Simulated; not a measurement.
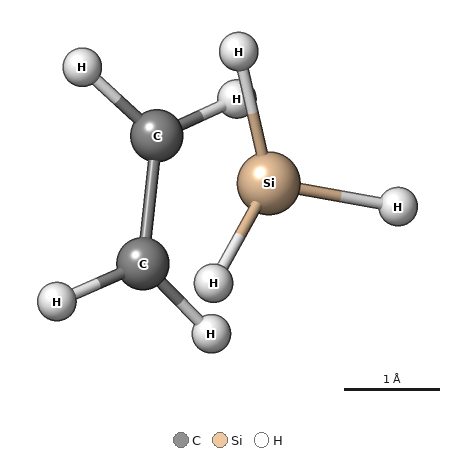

The structure as given in the input (ball-and-stick view, seen at a tilt). Bond lengths as drawn: C–C 1.38 Å, C–H 1.10 to 1.11 Å and H–Si 1.49 Å.

**C$_{2}$H$_{7}$Si (charge +1): geometry relaxation**

System: C$_{2}$H$_{7}$Si, charge +1.
Method: RKS PBE0-D4/def2-TZVP.

### Input
```yaml
crystal:
  periodic: [false, false, false]
  atoms:
    - {symbol: C, position_ang: [-0.511320, 0.272654, -0.995446]}
    - {symbol: C, position_ang: [-1.130379, -0.157159, 0.155725]}
    - {symbol: Si, position_ang: [1.081774, -0.062551, 0.558317]}
    - {symbol: H, position_ang: [-0.310619, -0.422135, -1.830417]}
    - {symbol: H, position_ang: [-0.311339, 1.346879, -1.173604]}
    - {symbol: H, position_ang: [-1.444258, -1.209208, 0.277628]}
    - {symbol: H, position_ang: [-1.447333, 0.558051, 0.939118]}
    - {symbol: H, position_ang: [1.244205, 1.290518, 1.150468]}
    - {symbol: H, position_ang: [1.975147, -0.419801, -0.583131]}
    - {symbol: H, position_ang: [0.854123, -1.197248, 1.501340]}
basis:
  gaussian: {orbitals: def2-TZVP}
total_charge: 1
hamiltonian: {xc: pbe0, dispersion: d4}
relax: {f_tol: 0.005, max_steps: 200}
```

Command:
```bash
dft run in.yaml --threads 2 --pin off --events-out ev --progress --plain --max-ram 4352MiB
```

### What the program printed
```
Functional definition: PBE0
  name "PBE0"
  cite "Adamo & Barone, J. Chem. Phys. 110, 6158 (1999) doi:10.1063/1.478522"
  cite "Perdew, Burke & Ernzerhof, Phys. Rev. Lett. 77, 3865 (1996) doi:10.1103/PhysRevLett.77.3865"
  parent pbe
  parameter a = 0.25
  parameter kappa = 0.804
  parameter beta = 0.06672455060314922
  exchange = (1 - a)*pbe_x(kappa = kappa, mu = beta*pi^2/3) + a*exact_x
  correlation = pbe_c(beta = beta)
936 factors; their error is unknown
mean field evaluation 1: about -10041.9119 eV, gradient 6.4e1 eV
mean field evaluation 2: about -10035.1228 eV, gradient 7.7e1 eV
mean field evaluation 4: about -10051.8706 eV, gradient 2.7e0 eV
mean field evaluation 8: about -10051.9120 eV, gradient 5.9e-2 eV
mean field evaluation 16: about -10051.9120 eV, gradient 5.3e-5 eV
mean field -10051.91196536 eV, -369.4009512963 hartree, gradient 5.3e-5 eV, S^2 0.000000; 0 other end points of the search recorded, 0 dependent functions left out
the calculation of the forces begins
reference -10051.91199720 eV, -369.4009524666 hartree; 16, 16 occupied and 125, 125 virtual orbitals, 936 factors
relax step   1: F+E_penalty+E_count = -10052.02259001 eV  Δ(F+E_penalty+E_count) = +0.000e0 eV  max|allowed force component| = 5.905e-1 eV/Å  Δτ_max = 0.0000 Å  (27 SCF iters, accepted)
these checks for a lower state are left out or cut short: starts, cluster_reference, orbital_swaps, neighbouring_geometries, increment
936 factors; their error is unknown
mean field -10051.94860257 eV, -369.4022976889 hartree, gradient 1.8e-5 eV, S^2 0.000000; 0 other end points of the search recorded, 0 dependent functions left out
the calculation of the forces begins
reference -10051.94863427 eV, -369.4022988541 hartree; 16, 16 occupied and 125, 125 virtual orbitals, 936 factors
relax step   2: F+E_penalty+E_count = -10052.05933088 eV  Δ(F+E_penalty+E_count) = -3.674e-2 eV  max|allowed force component| = 1.903e-1 eV/Å  Δτ_max = 0.0354 Å  (28 SCF iters, accepted)
these checks for a lower state are left out or cut short: starts, cluster_reference, orbital_swaps, neighbouring_geometries, increment
936 factors; their error is unknown
mean field -10051.95064418 eV, -369.4023727168 hartree, gradient 1.9e-5 eV, S^2 0.000000; 0 other end points of the search recorded, 0 dependent functions left out
the calculation of the forces begins
reference -10051.95067585 eV, -369.4023738805 hartree; 16, 16 occupied and 125, 125 virtual orbitals, 936 factors
relax step   3: F+E_penalty+E_count = -10052.06124244 eV  Δ(F+E_penalty+E_count) = -1.912e-3 eV  max|allowed force component| = 1.564e-1 eV/Å  Δτ_max = 0.0265 Å  (29 SCF iters, accepted)
these checks for a lower state are left out or cut short: starts, cluster_reference, orbital_swaps, neighbouring_geometries, increment
936 factors; their error is unknown
mean field evaluation 32: about -10051.9312 eV, gradient 2.0e-3 eV
mean field -10051.95357428 eV, -369.4024803959 hartree, gradient 2.0e-5 eV, S^2 0.000000; 0 other end points of the search recorded, 0 dependent functions left out
the calculation of the forces begins
reference -10051.95360597 eV, -369.4024815606 hartree; 16, 16 occupied and 125, 125 virtual orbitals, 936 factors
relax step   4: F+E_penalty+E_count = -10052.06437505 eV  Δ(F+E_penalty+E_count) = -3.133e-3 eV  max|allowed force component| = 2.595e-2 eV/Å  Δτ_max = 0.0121 Å  (29 SCF iters, accepted)
these checks for a lower state are left out or cut short: starts, cluster_reference, orbital_swaps, neighbouring_geometries, increment
936 factors; their error is unknown
mean field -10051.95367969 eV, -369.4024842698 hartree, gradient 2.0e-5 eV, S^2 0.000000; 0 other end points of the search recorded, 0 dependent functions left out
the calculation of the forces begins
reference -10051.95371138 eV, -369.4024854342 hartree; 16, 16 occupied and 125, 125 virtual orbitals, 936 factors
relax step   5: F+E_penalty+E_count = -10052.06442188 eV  Δ(F+E_penalty+E_count) = -4.683e-5 eV  max|allowed force component| = 2.197e-3 eV/Å  Δτ_max = 0.0021 Å  (30 SCF iters, accepted)
936 factors; their error is unknown
mean field evaluation 64: about -10051.9537 eV, gradient 9.6e-4 eV
```

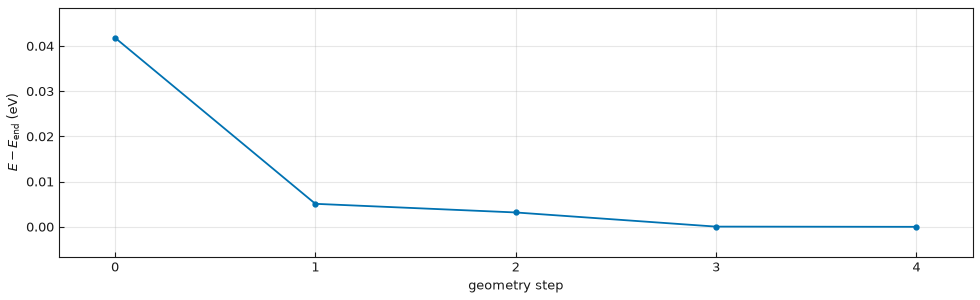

Progress of the relaxation, step by step (the first geometry is step 0 here and step 1 in the log).

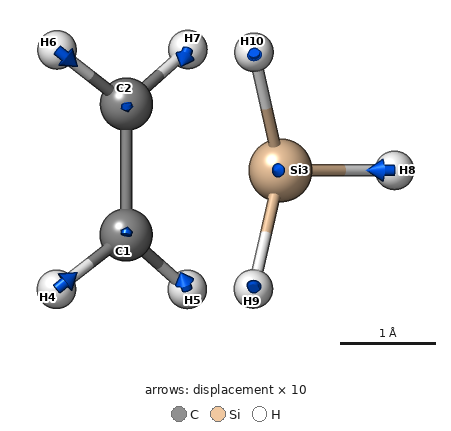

The starting structure with the displacements as blue arrows, magnified 10 times (ball-and-stick view, seen at a tilt). The two geometries are laid on each other by the best rigid fit. After 4 geometry steps the energy has fallen by 0.042 eV. Largest force component: 0.59 eV/Å at the start, 0.0022 eV/Å at the end. H8 moves most after the best rigid fit: 0.031 Å. By element the largest moves are H 0.031 Å, Si 0.012 Å, C 0.010 Å. Among the contacts that change: C1–H4 1.105 → 1.086 Å, Si3–H10 1.493 → 1.475 Å, C1–H5 1.107 → 1.089 Å, C1–C2 1.376 → 1.358 Å. (Atoms are counted from 1 in the order of the input.)

```
mean field -10051.95367969 eV, -369.4024842698 hartree, gradient 2.0e-5 eV, S^2 0.000000; 1 other end points of the search recorded, 0 dependent functions left out
the calculation of the forces begins
reference -10051.95371138 eV, -369.4024854342 hartree; 16, 16 occupied and 125, 125 virtual orbitals, 936 factors
Total energy: -10052.06445357 eV, -369.4065551346 hartree
Atom 0 at    -0.516327     0.273199    -0.987376 Å, force    -0.000145    -0.001017     0.001115 eV/Å
Atom 1 at    -1.127440    -0.151046     0.149037 Å, force     0.001007    -0.000270    -0.001127 eV/Å
Atom 2 at     1.084241    -0.073844     0.555465 Å, force    -0.002197     0.002197    -0.000377 eV/Å
Atom 3 at    -0.307331    -0.412296    -1.803174 Å, force     0.000144     0.000015    -0.000083 eV/Å
Atom 4 at    -0.317899     1.329600    -1.161257 Å, force    -0.000132     0.000092     0.001293 eV/Å
Atom 5 at    -1.424617    -1.187905     0.274418 Å, force     0.000181    -0.000148     0.000297 eV/Å
Atom 6 at    -1.437124     0.552563     0.920157 Å, force     0.000726     0.000818    -0.000731 eV/Å
Atom 7 at     1.228896     1.269174     1.134330 Å, force     0.000197    -0.000871    -0.000197 eV/Å
Atom 8 at     1.965873    -0.413259    -0.576689 Å, force     0.000153    -0.000373    -0.000187 eV/Å
Atom 9 at     0.851728    -1.186187     1.495087 Å, force     0.000065    -0.000443    -0.000002 eV/Å
Dipole moment:    -0.116666     0.000992    -0.062353 e Å
```

### Trajectory as extended XYZ (Å, eV, eV/Å), 5 frames, from step=1 to step=5
```
10
Properties=species:S:1:pos:R:3:forces:R:3 step=1 energy=-10052.02259
C    -0.5113    0.2727   -0.9954   -0.2161  -0.0681   0.1730
C    -1.1304   -0.1572    0.1557    0.0210   0.0963  -0.2674
Si    1.0818   -0.0626    0.5583    0.1707  -0.1394   0.0399
H    -0.3106   -0.4221   -1.8304   -0.0836   0.3768   0.5048
H    -0.3113    1.3469   -1.1736   -0.1022  -0.5794   0.1247
H    -1.4443   -1.2092    0.2776    0.2245   0.5905  -0.0678
H    -1.4473    0.5581    0.9391    0.1956  -0.3723  -0.4299
H     1.2442    1.2905    1.1505   -0.0599  -0.2729  -0.1342
H     1.9751   -0.4198   -0.5831   -0.1903   0.1044   0.2428
H     0.8541   -1.1972    1.5013    0.0403   0.2642  -0.1860
10
Properties=species:S:1:pos:R:3:forces:R:3 step=2 energy=-10052.05933
C    -0.5207    0.2768   -0.9909    0.0675  -0.0507   0.0669
C    -1.1337   -0.1488    0.1490    0.1046  -0.0248  -0.0027
Si    1.0757   -0.0746    0.5506    0.0675  -0.0053   0.0345
H    -0.2914   -0.4155   -1.8025   -0.1032   0.1302   0.1080
H    -0.3117    1.3369   -1.1610   -0.0789  -0.1603   0.0016
H    -1.4136   -1.1947    0.2845   -0.0169   0.1903  -0.0530
H    -1.4354    0.5568    0.9285   -0.0003  -0.1060  -0.1435
H     1.2213    1.2718    1.1311    0.0031  -0.0700  -0.0245
H     1.9629   -0.4173   -0.5824   -0.0532   0.0266   0.0647
H     0.8467   -1.1914    1.4930    0.0097   0.0701  -0.0520
10
Properties=species:S:1:pos:R:3:forces:R:3 step=3 energy=-10052.06124
C    -0.5101    0.2721   -0.9828   -0.0828   0.0304  -0.1313
C    -1.1200   -0.1514    0.1513   -0.1564  -0.0212   0.0060
Si    1.0895   -0.0766    0.5572   -0.0088   0.0323   0.0073
H    -0.3172   -0.4101   -1.8035    0.0735  -0.0440  -0.0156
H    -0.3297    1.3287   -1.1632    0.0758   0.0553   0.0187
H    -1.4313   -1.1836    0.2682    0.0445  -0.0641   0.0387
H    -1.4454    0.5541    0.9116    0.0434   0.0331   0.0785
H     1.2329    1.2646    1.1347    0.0046   0.0408   0.0177
H     1.9723   -0.4128   -0.5718    0.0203  -0.0194  -0.0420
H     0.8591   -1.1849    1.4983   -0.0141  -0.0432   0.0219
10
Properties=species:S:1:pos:R:3:forces:R:3 step=4 energy=-10052.06437
C    -0.5174    0.2731   -0.9881    0.0009  -0.0029   0.0259
C    -1.1286   -0.1512    0.1485    0.0209   0.0112  -0.0111
Si    1.0854   -0.0735    0.5562   -0.0134  -0.0003  -0.0073
H    -0.3089   -0.4121   -1.8038    0.0029  -0.0086  -0.0076
H    -0.3177    1.3291   -1.1619   -0.0024   0.0072   0.0020
H    -1.4260   -1.1877    0.2736   -0.0016  -0.0116   0.0007
H    -1.4375    0.5518    0.9203   -0.0019   0.0074   0.0013
H     1.2307    1.2695    1.1354   -0.0036  -0.0019  -0.0027
H     1.9670   -0.4131   -0.5758    0.0000   0.0004  -0.0024
H     0.8530   -1.1859    1.4956   -0.0019  -0.0009   0.0011
10
Properties=species:S:1:pos:R:3:forces:R:3 step=5 energy=-10052.06442
C    -0.5163    0.2732   -0.9874   -0.0001  -0.0010   0.0011
C    -1.1274   -0.1510    0.1490    0.0010  -0.0003  -0.0011
Si    1.0842   -0.0738    0.5555   -0.0022   0.0022  -0.0004
H    -0.3073   -0.4123   -1.8032    0.0001   0.0000  -0.0001
H    -0.3179    1.3296   -1.1613   -0.0001   0.0001   0.0013
H    -1.4246   -1.1879    0.2744    0.0002  -0.0001   0.0003
H    -1.4371    0.5526    0.9202    0.0007   0.0008  -0.0007
H     1.2289    1.2692    1.1343    0.0002  -0.0009  -0.0002
H     1.9659   -0.4133   -0.5767    0.0002  -0.0004  -0.0002
H     0.8517   -1.1862    1.4951    0.0001  -0.0004   0.0000
```

### Key numbers

```tsv
quantity	value
outcome	converged
total energy	−10052.0645 eV
mean-field energy	−10051.9537 eV
dispersion energy	−0.1107 eV
SCF solution under orbital rotations	stable
largest force (length of the vector) at the end	0.003 eV/Å
hardware	2 threads of Intel Xeon, 31 GiB of memory available, shared host
wall time	8 s (CPU time 15 s)
peak memory	0.27 GiB
```
